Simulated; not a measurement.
## Geometry relaxation of Al₄CN₄ (part 1 of 3)

System: Al₄CN₄ (slab, 9 atoms in the cell).
Method: DFT PBE, scalar-relativistic, plane waves, PAW, PAW set soft_1, spin-polarised.

The structure derives from an entry of the Crystallography Open Database. The input holds or restrains some coordinates. Forces given for the steps count only the free coordinates. Figures and captions count atoms from 1; the log counts them from 0 in places.

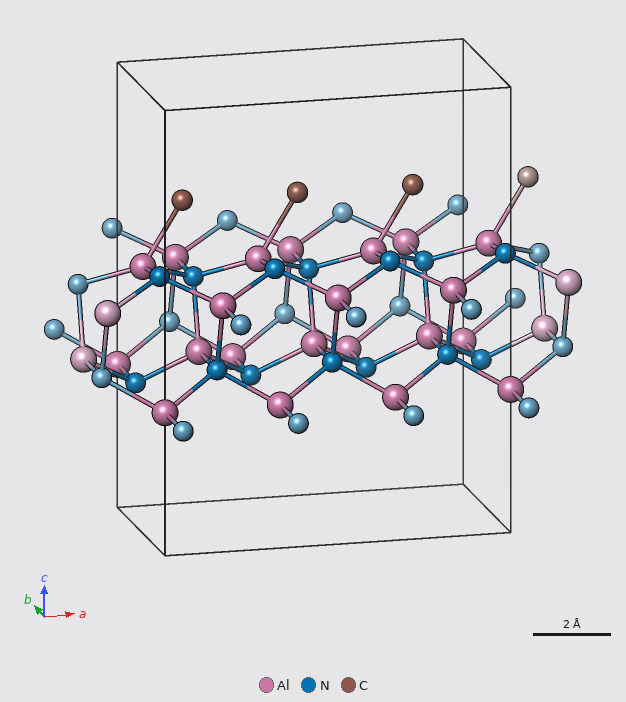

Figure 1. The starting structure (ball-and-stick view of the 3 × 1 repeat of the cell, with the vacuum cut short, seen slightly off an axis; neighbours outside the cell are drawn fainter). An atom can appear more than once, as a periodic image.

Key numbers

- outcome: converged under the restraints of the input
- electrons treated: 36
- free energy: −3936.7811 eV
- work function, top face: 6.07 eV
- work function, bottom face: 4.23 eV
- Fermi energy: −1.067 eV
- gap on the k-point mesh: none (metallic)
- net moment of the cell: 1.11 μB
- integrated absolute moment: 1.32 μB
- final volume: 299.33 Å³
- work function (upper face): 6.07 eV
- largest force (length of the vector) at the end, held atoms and coordinates included: 2.770 eV/Å
- hardware: 2 threads of Arm Neoverse N1, 98 GiB of memory available, shared host
- wall time: 5.4 min (CPU time 11 min)
- peak memory: 0.73 GiB

Notes

The program warns: the exchange-correlation potential is rough where the density is thin.

Input file
```yaml
crystal:
  lattice:
    - [3.1297683445, 0.0, 0.0]
    - [0.0, 5.0173032419, 0.0]
    - [0.0, 0.0, 19.0620320396]
  atoms:
    - { symbol: Al, position: [0.0, 0.998271495, 0.2098412169] }
    - { symbol: "N", position: [0.0, 0.616728505, 0.2098412169] }
    - { symbol: Al, position: [0.5, 0.498271495, 0.257238383] }
    - { symbol: "N", position: [0.5, 0.116728505, 0.257238383] }
    - { symbol: Al, position: [0.5, 0.9915197257, 0.3577010219] }
    - { symbol: "N", position: [0.5, 0.6143669392, 0.3564124135] }
    - { symbol: Al, position: [0.0, 0.4624332462, 0.386809753] }
    - { symbol: "N", position: [0.0, 0.1112303975, 0.3967065014] }
    - { symbol: C, position: [0.3333333333, 0.4445637309, 0.479145544], spin: 2.0 }
basis:
  ecutwfc: 420
kpoints:
  mp_grid: { grid: [9, 6, 1] }
hamiltonian:
  xc: pbe
  pseudopotentials: { kind: paw, paw: { folder: soft_1 } }
scf:
  occupations: { method: gaussian, width: 0.05 }
output:
  forces: true
  eigenvalues: true
  populations: true
  write_density: true
  write_potential: true
  elf: true
  volumetric_format: npy
magnetization:
  spin_polarized: true
relax:
  adjacent_minimum: "off"
  f_tol: 0.025
  max_steps: 16
  constraints: [{ sites: [0, 1, 2, 3, 4, 5, 6, 7] }, { sites: [8], fix: xy }]
efield:
  axis: 3
  dipole_correction: true
  ramp_width: 0.04
```

Launch command:
```bash
dft run input.yaml --threads 2 --pin off --max-ram 6144MiB --backend cpu --events-out ev --progress --plain --runs-dir out
```

The program's output
```
Engine: dft, aarch64-unknown-linux-gnu
Pseudopotentials: kind: paw
Pseudopotential: Al, paw, valence charge 3, recommended cutoff 420 eV (normal), [file]
Pseudopotential: N, paw, valence charge 5, recommended cutoff 420 eV (normal), [file]
Pseudopotential: C, paw, valence charge 4, recommended cutoff 420 eV (normal), [file]
Functional definition: PBE
  parameter kappa = 0.804
  parameter beta = 0.06672455060314922
  exchange = pbe_x(kappa = kappa, mu = beta*pi^2/3)
  correlation = pbe_c(beta = beta)
Crystal: 9 atoms, lattice volume = 299.331 Å³
Basis set: ecut = 420 eV, 5877 PW (Γ), exchange–correlation on 48×72×256 points (8 copies of the dense FFT grid, shifted against one another)
Bands: 28, of which v1, the nominal top of the filled ones, is band 18 counted from 1 (17 counted from 0)
Symmetry: 1 space group operations
k-points: 28 of 54 (time reversal used)
Non-local potential: Al, projectors of the file, l = 0: 2, l = 1: 2, l = 2: 1
Non-local potential: N, projectors of the file, l = 0: 2, l = 1: 2, l = 2: 1
Non-local potential: C, projectors of the file, l = 0: 2, l = 1: 2, l = 2: 1
PAW form: soft (Blöchl's): semilocal exchange-correlation on the pseudo side does not see the compensation charge
PAW one-centre angular grid: Al, 110 points (default); XC on 64 Gauss nodes
PAW one-centre angular grid: N, 110 points (default); XC on 64 Gauss nodes
PAW one-centre angular grid: C, 110 points (default); XC on 64 Gauss nodes
Initial density: superposition of atomic densities (neutral atoms: chi_scale 0, normalization atom)
Starting moments: Σ|m| = 2 μB on 1 of 9 sites
Initial wavefunctions: pseudopotential atomic-orbital guess
Functional: x = pbe(κ = 0.804, μ = 0.2195149727645171), c = pbe(β = 0.06672455060314922)
SCF iter   1: F=—  HF=-3948.892677 eV  |F-HF|=—  |Δ(HF+E_count)|=         —  Δρ=5.24e-2 (↑5.24e-2 ↓4.97e-2)  dr2=4.42e1  dr2_m=1.47e-1  M=1.852 μB ∫|m|=1.853 μB  β_m=0.30  ethr=3.10e-3  p=0.000 e·Å  D=1.02e-6 V/Å  ΔV_dip=-0.00 eV  dr2_dipole=5.79e-3  V_vac-E_F(+/−)=7.83/7.83 eV  ⟨swp⟩=8.9  Hψ=9920  notcnv=0  defer=21
efield: sawtooth ramp at fractional position 0.8245 (placed from the atoms, in the widest stretch of the axis that holds none; the zero of the levels goes with the place), width 0.0400; the density the first Hamiltonian is built on has a dipole p = 0.000 e·Å; the dipole correction subtracts the counter field D = 1.02e-6 V/Å, which shifts the + side's vacuum level by -0.00 eV against the − side's; the planar-averaged density in the ramp window peaks in size at 2.0e-6 e/Å³
preconditioner: auto → LDOS  [metal: Δε(μ)=0.007 eV  Ē_g=12.888 eV  σ=0.050 eV  W_gap=0.07  n_scr=28 (ndim 8)  ℏωp=12.9 eV  f_vac=0.551  D(μ)=4.57/eV (n_scr^D=24)]
spin=Collinear: LDOS preconditioning applied to the charge; magnetization (m = ρ↑ − ρ↓) channel mixes plain (no charge-response kernel on spin).
SCF iter   2: F=—  HF=-3939.413784 eV  |F-HF|=—  |Δ(HF+E_count)|=    9.48e0  Δρ=2.93e-2 (↑2.93e-2 ↓2.28e-2)  dr2=1.97e1  dr2_m=1.94e-1  M=1.481 μB ∫|m|=1.496 μB  β_m=0.30  ethr=3.10e-3  p=-0.336 e·Å  D=-2.03e-1 V/Å  ΔV_dip=3.88 eV  dr2_dipole=4.54e0  V_vac-E_F(+/−)=7.68/3.81 eV  ⟨swp⟩=4.5  Hψ=4416  notcnv=0  defer=231  κ⁻¹=1.0e0(r=1)
SCF iter   3: F=—  HF=-3938.079372 eV  |F-HF|=—  |Δ(HF+E_count)|=    1.33e0  Δρ=1.81e-2 (↑1.81e-2 ↓1.51e-2)  dr2=6.84e0  dr2_m=7.03e-2  M=1.519 μB ∫|m|=1.551 μB  β_m=0.30  ethr=3.10e-3  p=-0.251 e·Å  D=-1.52e-1 V/Å  ΔV_dip=2.90 eV  dr2_dipole=3.78e-1  V_vac-E_F(+/−)=7.36/4.46 eV  ⟨swp⟩=2.6  Hψ=3024  notcnv=0  defer=234  κ⁻¹=1.8e-1(r=2)
SCF iter   4: F=—  HF=-3936.925139 eV  |F-HF|=—  |Δ(HF+E_count)|=    1.15e0  Δρ=1.02e-2 (↑1.02e-2 ↓6.61e-3)  dr2=2.50e0  dr2_m=4.27e-2  M=1.483 μB ∫|m|=1.571 μB  β_m=0.30  ethr=3.10e-3  p=-0.298 e·Å  D=-1.80e-1 V/Å  ΔV_dip=3.43 eV  dr2_dipole=8.99e-1  V_vac-E_F(+/−)=6.92/3.49 eV  ⟨swp⟩=3.7  Hψ=3196  notcnv=0  defer=265  κ⁻¹=2.0e-2(r=3)
SCF iter   5: F=—  HF=-3936.837410 eV  |F-HF|=—  |Δ(HF+E_count)|=   8.77e-2  Δρ=7.71e-3 (↑7.71e-3 ↓6.12e-3)  dr2=9.82e-1  dr2_m=2.07e-2  M=1.482 μB ∫|m|=1.603 μB  β_m=1.00  ethr=3.10e-3  p=-0.224 e·Å  D=-1.35e-1 V/Å  ΔV_dip=2.58 eV  dr2_dipole=1.35e-1  V_vac-E_F(+/−)=6.57/3.99 eV  ⟨swp⟩=2.5  Hψ=2321  notcnv=0  defer=252  κ⁻¹=1.1e-3(r=4)
SCF iter   6: F=—  HF=-3936.747511 eV  |F-HF|=—  |Δ(HF+E_count)|=   8.99e-2  Δρ=4.67e-3 (↑4.67e-3 ↓3.80e-3)  dr2=2.01e-1  dr2_m=1.35e-2  M=1.259 μB ∫|m|=1.433 μB  β_m=0.30  ethr=2.73e-3  p=-0.203 e·Å  D=-1.23e-1 V/Å  ΔV_dip=2.34 eV  dr2_dipole=3.83e-2  V_vac-E_F(+/−)=6.21/3.87 eV  ⟨swp⟩=3.4  Hψ=2291  notcnv=0  defer=259  κ⁻¹=8.0e-4(r=5)
SCF iter   7: F=—  HF=-3936.740811 eV  |F-HF|=—  |Δ(HF+E_count)|=   6.70e-3  Δρ=3.74e-3 (↑3.74e-3 ↓2.70e-3)  dr2=9.33e-2  dr2_m=1.35e-2  M=1.195 μB ∫|m|=1.369 μB  β_m=0.30  ethr=5.58e-4  p=-0.185 e·Å  D=-1.12e-1 V/Å  ΔV_dip=2.13 eV  dr2_dipole=1.81e-2  V_vac-E_F(+/−)=6.15/4.02 eV  ⟨swp⟩=2.2  Hψ=2230  notcnv=0  defer=288  κ⁻¹=3.5e-4(r=6)
SCF iter   8: F=—  HF=-3936.744387 eV  |F-HF|=—  |Δ(HF+E_count)|=   3.58e-3  Δρ=2.92e-3 (↑2.92e-3 ↓2.08e-3)  dr2=2.42e-2  dr2_m=1.12e-2  M=1.147 μB ∫|m|=1.340 μB  β_m=0.30  ethr=2.59e-4  p=-0.171 e·Å  D=-1.03e-1 V/Å  ΔV_dip=1.97 eV  dr2_dipole=2.27e-3  V_vac-E_F(+/−)=6.04/4.07 eV  ⟨swp⟩=2.2  Hψ=1695  notcnv=0  defer=289  κ⁻¹=1.1e-4(r=7)
SCF iter   9: F=—  HF=-3936.753462 eV  |F-HF|=—  |Δ(HF+E_count)|=   9.08e-3  Δρ=2.32e-3 (↑2.32e-3 ↓1.44e-3)  dr2=1.16e-2  dr2_m=8.50e-3  M=1.120 μB ∫|m|=1.311 μB  β_m=0.30  ethr=6.71e-5  p=-0.169 e·Å  D=-1.02e-1 V/Å  ΔV_dip=1.95 eV  dr2_dipole=1.54e-3  V_vac-E_F(+/−)=6.04/4.09 eV  ⟨swp⟩=2.6  Hψ=2652  notcnv=0  defer=289  κ⁻¹=2.3e-5(r=8)
SCF iter  10: F=—  HF=-3936.757902 eV  |F-HF|=—  |Δ(HF+E_count)|=   4.44e-3  Δρ=1.62e-3 (↑1.62e-3 ↓1.22e-3)  dr2=1.59e-3  dr2_m=5.22e-3  M=1.112 μB ∫|m|=1.309 μB  β_m=1.20  ethr=3.22e-5  p=-0.162 e·Å  D=-9.82e-2 V/Å  ΔV_dip=1.87 eV  dr2_dipole=1.06e-6  V_vac-E_F(+/−)=6.01/4.13 eV  ⟨swp⟩=2.0  Hψ=2091  notcnv=0  defer=289
Mixer restart at iter 10: flushing history
spin-set hold released at iteration 10 (site moments contracting): the magnetisation degrees of freedom join the quasi-Newton model from the next iteration; the mixer history was flushed
SCF iter  11: F=—  HF=-3936.765579 eV  |F-HF|=—  |Δ(HF+E_count)|=   7.68e-3  Δρ=6.12e-4 (↑6.12e-4 ↓3.58e-4)  dr2=1.44e-3  dr2_m=2.27e-4  M=1.111 μB ∫|m|=1.296 μB  β_m=0.33  ethr=4.40e-6  p=-0.162 e·Å  D=-9.80e-2 V/Å  ΔV_dip=1.87 eV  dr2_dipole=1.04e-6  V_vac-E_F(+/−)=5.98/4.11 eV  ⟨swp⟩=3.0  Hψ=2657  notcnv=0  defer=289
density mixer auto → msr1: a metal under ldos (density of states about μ 0.61 of a free-electron gas's, 28 screened modes)
SCF iter  12: F=—  HF=-3936.766217 eV  |F-HF|=—  |Δ(HF+E_count)|=   6.38e-4  Δρ=4.02e-4 (↑4.02e-4 ↓2.91e-4)  dr2=7.28e-4  dr2_m=1.17e-4  M=1.111 μB ∫|m|=1.296 μB  β_m=0.66  ethr=4.01e-6  p=-0.163 e·Å  D=-9.83e-2 V/Å  ΔV_dip=1.87 eV  dr2_dipole=1.42e-7  V_vac-E_F(+/−)=5.99/4.12 eV  ⟨swp⟩=1.5  Hψ=1514  notcnv=0  defer=289
SCF iter  13: F=—  HF=-3936.766989 eV  |F-HF|=—  |Δ(HF+E_count)|=   7.72e-4  Δρ=1.22e-4 (↑1.22e-4 ↓1.01e-4)  dr2=7.61e-5  dr2_m=1.95e-5  M=1.111 μB ∫|m|=1.296 μB  β_m=0.83  ethr=2.02e-6  p=-0.165 e·Å  D=-9.95e-2 V/Å  ΔV_dip=1.90 eV  dr2_dipole=1.51e-6  V_vac-E_F(+/−)=6.03/4.13 eV  ⟨swp⟩=2.3  Hψ=2159  notcnv=0  defer=289
SCF iter  14: F=—  HF=-3936.767081 eV  |F-HF|=—  |Δ(HF+E_count)|=   9.19e-5  Δρ=6.27e-5 (↑6.27e-5 ↓5.29e-5)  dr2=1.39e-5  dr2_m=5.83e-6  M=1.111 μB ∫|m|=1.298 μB  β_m=0.92  ethr=4.34e-8  p=-0.165 e·Å  D=-9.99e-2 V/Å  ΔV_dip=1.90 eV  dr2_dipole=9.20e-9  V_vac-E_F(+/−)=6.05/4.14 eV  ⟨swp⟩=26.6  Hψ=20191  notcnv=0
SCF iter  15: F=—  HF=-3936.767105 eV  |F-HF|=—  |Δ(HF+E_count)|=   2.41e-5  Δρ=3.52e-5 (↑3.52e-5 ↓3.35e-5)  dr2=9.68e-6  dr2_m=1.55e-6  M=1.111 μB ∫|m|=1.299 μB  β_m=0.85  ethr=3.87e-8  p=-0.166 e·Å  D=-1.00e-1 V/Å  ΔV_dip=1.91 eV  dr2_dipole=4.02e-7  V_vac-E_F(+/−)=6.05/4.14 eV  ⟨swp⟩=18.6  Hψ=15083  notcnv=0
SCF iter  16: F=—  HF=-3936.767109 eV  |F-HF|=—  |Δ(HF+E_count)|=   4.06e-6  Δρ=2.36e-5 (↑2.36e-5 ↓1.89e-5)  dr2=4.05e-6  dr2_m=5.64e-7  M=1.111 μB ∫|m|=1.299 μB  β_m=0.79  ethr=2.69e-8  p=-0.165 e·Å  D=-1.00e-1 V/Å  ΔV_dip=1.91 eV  dr2_dipole=9.30e-8  V_vac-E_F(+/−)=6.05/4.14 eV  ⟨swp⟩=15.9  Hψ=14306  notcnv=0
SCF iter  17: F=—  HF=-3936.767110 eV  |F-HF|=—  |Δ(HF+E_count)|=   8.51e-7  Δρ=1.60e-5 (↑1.60e-5 ↓9.07e-6)  dr2=1.20e-6  dr2_m=2.53e-7  M=1.111 μB ∫|m|=1.300 μB  β_m=0.80  ethr=1.13e-8  p=-0.166 e·Å  D=-1.00e-1 V/Å  ΔV_dip=1.91 eV  dr2_dipole=1.08e-8  V_vac-E_F(+/−)=6.05/4.14 eV  ⟨swp⟩=14.4  Hψ=13053  notcnv=0
SCF iter  18: F=-3936.767110 eV  HF=-3936.767111 eV  |F-HF|=1.09e-7  |Δ(HF+E_count)|=   6.51e-7  Δρ=9.26e-6 (↑9.26e-6 ↓5.39e-6)  dr2=5.86e-7  dr2_m=8.68e-8  M=1.111 μB ∫|m|=1.300 μB  ethr=3.33e-9  p=-0.165 e·Å  D=-1.00e-1 V/Å  ΔV_dip=1.91 eV  dr2_dipole=1.33e-8  V_vac-E_F(+/−)=6.05/4.14 eV  ⟨swp⟩=13.5  Hψ=12661  notcnv=0
SCF 1 converged in 18 iterations: F = -3936.767110 eV  dr2 = 5.86e-7
  greatest PAW one-centre occupation: 0.803 electrons in one spin orbital (limit 2), on the N atom at site 7 (counted from 0), in its partial waves of l = 0
relax step   1: F+E_penalty+E_count = -3936.76711049 eV  Δ(F+E_penalty+E_count) = +0.000e0 eV  max|allowed force component| = 3.842e-1 eV/Å  Δτ_max = 0.0000 Å  (18 SCF iters, dr2 threshold 1.56e-5 eV, accepted)
Initial density: handed on by an earlier stage of this run
Starting moments: Σ|m| = 2 μB on 1 of 9 sites; this step starts from the density that it was given
Initial wavefunctions: those handed on with the density
iter 1 solved again at ethr=1.70e-5 eV; its pass at ethr=3.10e-3 eV (dr2=6.11e-3 eV) is discarded
```
